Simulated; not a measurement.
## Geometry relaxation, with input and output: H2O

- system: H2O
- method: RKS PBE0-D4/def2-TZVP

Figures and captions count atoms from 1; the log counts them from 0 in places.

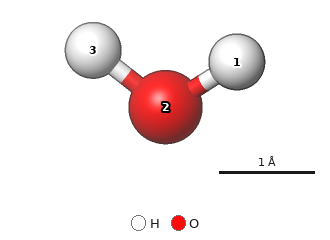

**Figure 1.** The starting structure (ball-and-stick view, seen at a tilt; atoms are numbered from 1 in the order of the input). Bond lengths as drawn: H–O 0.96 to 0.97 Å.

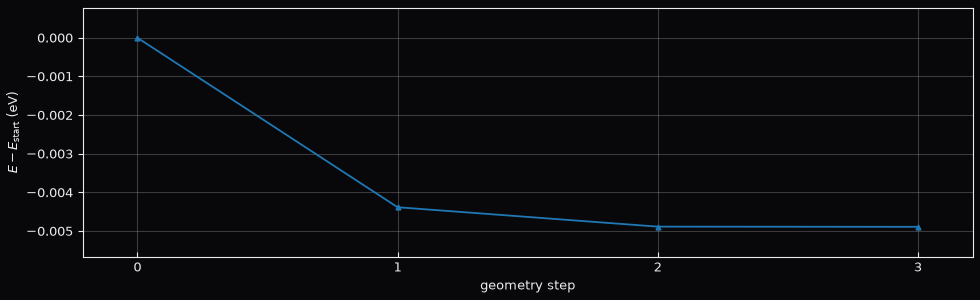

**Figure 2.** Progress of the relaxation, step by step (the first geometry is step 0 here and step 1 in the log). After 3 geometry steps the energy has fallen by 0.005 eV. The largest force component goes from 0.41 to under 0.0001 eV/Å. H3 moves most after the best rigid fit: 0.014 Å. Largest moves by element: H 0.014 Å, O 0.005 Å. Distances before and after: O2–H3 0.969 → 0.960 Å. (Atoms are counted from 1 in the order of the input.)

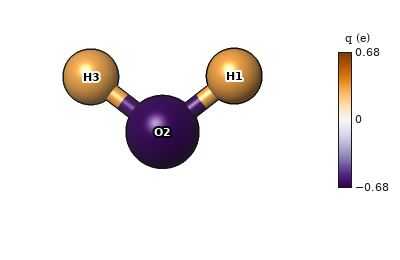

**Figure 3.** Mulliken charges, as the colour of each atom (ball-and-stick view, seen on its broad side; atoms are numbered from 1 in the order of the input). By element: H +0.32 and O −0.65 e.

These pictures come from the run below.

### Input
```yaml
crystal:
  periodic: [false, false, false]
  atoms:
    - {symbol: H, position_ang: [2.045821, 1.634136, -0.013005]}
    - {symbol: O, position_ang: [1.159655, 1.953840, 0.183052]}
    - {symbol: H, position_ang: [0.633733, 1.825992, -0.621145]}
basis:
  gaussian: {orbitals: def2-TZVP}
hamiltonian: {xc: pbe0, dispersion: d4}
relax: {f_tol: 0.005, max_steps: 200}
```

Command:
```bash
dft run in.yaml --threads 4 --pin off --events-out ev --progress --plain --max-ram 9574MiB
```

### Output
```
Functional definition: PBE0
  name "PBE0"
  cite "Adamo & Barone, J. Chem. Phys. 110, 6158 (1999) doi:10.1063/1.478522"
  cite "Perdew, Burke & Ernzerhof, Phys. Rev. Lett. 77, 3865 (1996) doi:10.1103/PhysRevLett.77.3865"
  parent pbe
  parameter a = 0.25
  parameter kappa = 0.804
  parameter beta = 0.06672455060314922
  exchange = (1 - a)*pbe_x(kappa = kappa, mu = beta*pi^2/3) + a*exact_x
  correlation = pbe_c(beta = beta)
239 factors; their error is unknown
mean field evaluation 1: about -2074.4197 eV, gradient 5.0e1 eV
mean field evaluation 2: about -2069.5352 eV, gradient 7.3e1 eV
mean field evaluation 4: about -2078.3244 eV, gradient 1.7e-1 eV
mean field evaluation 8: about -2078.3281 eV, gradient 2.5e-1 eV
mean field -2078.32817657 eV, -76.3771517474 hartree, gradient 1.8e-5 eV, S^2 0.000000; 0 other end points of the search recorded, 0 dependent functions left out
the calculation of the forces begins
reference -2078.32819065 eV, -76.3771522649 hartree; 5, 5 occupied and 38, 38 virtual orbitals, 239 factors
relax step   1: F+E_penalty+E_count = -2078.33244204 eV  Δ(F+E_penalty+E_count) = +0.000e0 eV  max|allowed force component| = 4.099e-1 eV/Å  Δτ_max = 0.0000 Å  (23 SCF iters, accepted)
these checks for a lower state are left out or cut short: starts, cluster_reference, orbital_swaps, neighbouring_geometries, increment
239 factors; their error is unknown
mean field evaluation 16: about -2078.3282 eV, gradient 7.0e-1 eV
mean field -2078.33257266 eV, -76.3773133007 hartree, gradient 1.2e-5 eV, S^2 0.000000; 0 other end points of the search recorded, 0 dependent functions left out
the calculation of the forces begins
reference -2078.33258665 eV, -76.3773138148 hartree; 5, 5 occupied and 38, 38 virtual orbitals, 239 factors
relax step   2: F+E_penalty+E_count = -2078.33682641 eV  Δ(F+E_penalty+E_count) = -4.384e-3 eV  max|allowed force component| = 1.079e-1 eV/Å  Δτ_max = 0.0094 Å  (27 SCF iters, accepted)
these checks for a lower state are left out or cut short: starts, cluster_reference, orbital_swaps, neighbouring_geometries, increment
239 factors; their error is unknown
mean field -2078.33307162 eV, -76.3773316373 hartree, gradient 1.2e-5 eV, S^2 0.000000; 0 other end points of the search recorded, 0 dependent functions left out
the calculation of the forces begins
reference -2078.33308563 eV, -76.3773321522 hartree; 5, 5 occupied and 38, 38 virtual orbitals, 239 factors
relax step   3: F+E_penalty+E_count = -2078.33732838 eV  Δ(F+E_penalty+E_count) = -5.020e-4 eV  max|allowed force component| = 1.362e-2 eV/Å  Δτ_max = 0.0054 Å  (28 SCF iters, accepted)
these checks for a lower state are left out or cut short: starts, cluster_reference, orbital_swaps, neighbouring_geometries, increment
239 factors; their error is unknown
mean field evaluation 32: about -2078.3295 eV, gradient 2.5e-1 eV
mean field -2078.33307680 eV, -76.3773318276 hartree, gradient 1.2e-5 eV, S^2 0.000000; 0 other end points of the search recorded, 0 dependent functions left out
the calculation of the forces begins
reference -2078.33309080 eV, -76.3773323423 hartree; 5, 5 occupied and 38, 38 virtual orbitals, 239 factors
relax step   4: F+E_penalty+E_count = -2078.33733262 eV  Δ(F+E_penalty+E_count) = -4.249e-6 eV  max|allowed force component| = 5.852e-5 eV/Å  Δτ_max = 0.0004 Å  (28 SCF iters, accepted)
239 factors; their error is unknown
mean field -2078.33307680 eV, -76.3773318276 hartree, gradient 1.2e-5 eV, S^2 0.000000; 1 other end points of the search recorded, 0 dependent functions left out
the calculation of the forces begins
reference -2078.33309080 eV, -76.3773323423 hartree; 5, 5 occupied and 38, 38 virtual orbitals, 239 factors
Total energy: -2078.33734663 eV, -76.3774887410 hartree
Atom 0 at     2.036026     1.634332    -0.020514 Å, force    -0.000059     0.000017     0.000001 eV/Å
Atom 1 at     1.155895     1.955976     0.186144 Å, force     0.000030    -0.000017    -0.000024 eV/Å
Atom 2 at     0.647288     1.823660    -0.616729 Å, force     0.000028    -0.000000     0.000023 eV/Å
Dipole moment:     0.136991    -0.167388    -0.372242 e Å
```

### Trajectory as extended XYZ (Å, eV, eV/Å), 4 frames, from step=1 to step=4
```
3
Properties=species:S:1:pos:R:3:forces:R:3 step=1 energy=-2078.33244
H     2.0458    1.6341   -0.0130   -0.2066   0.0257  -0.0959
O     1.1597    1.9538    0.1831   -0.2034  -0.0430  -0.2923
H     0.6337    1.8260   -0.6211    0.4099   0.0173   0.3882
3
Properties=species:S:1:pos:R:3:forces:R:3 step=2 energy=-2078.33683
H     2.0395    1.6345   -0.0172   -0.0409  -0.0069  -0.0537
O     1.1574    1.9547    0.1836   -0.0669   0.0169  -0.0061
H     0.6424    1.8248   -0.6175    0.1079  -0.0100   0.0598
3
Properties=species:S:1:pos:R:3:forces:R:3 step=3 energy=-2078.33733
H     2.0359    1.6343   -0.0208   -0.0053   0.0037   0.0063
O     1.1558    1.9561    0.1865    0.0062  -0.0065  -0.0136
H     0.6476    1.8236   -0.6168   -0.0010   0.0028   0.0073
3
Properties=species:S:1:pos:R:3:forces:R:3 step=4 energy=-2078.33733
H     2.0360    1.6343   -0.0205   -0.0001   0.0000   0.0000
O     1.1559    1.9560    0.1861    0.0000   0.0000   0.0000
H     0.6473    1.8237   -0.6167    0.0000   0.0000   0.0000
```

### Key numbers

| quantity | value |
| --- | --- |
| outcome | converged |
| total energy | −2078.3373 eV |
| mean-field energy | −2078.3331 eV |
| dispersion energy | −0.0043 eV |
| SCF solution under orbital rotations | stable |
| largest force (length of the vector) at the end | under 0.001 eV/Å |
| dipole moment | 2.07 D |
| hardware | 4 threads of Arm Neoverse V2, 23 GiB of memory available, shared host |
| wall time | 0.55 s (CPU time 1.6 s) |
| peak memory | 0.47 GiB |
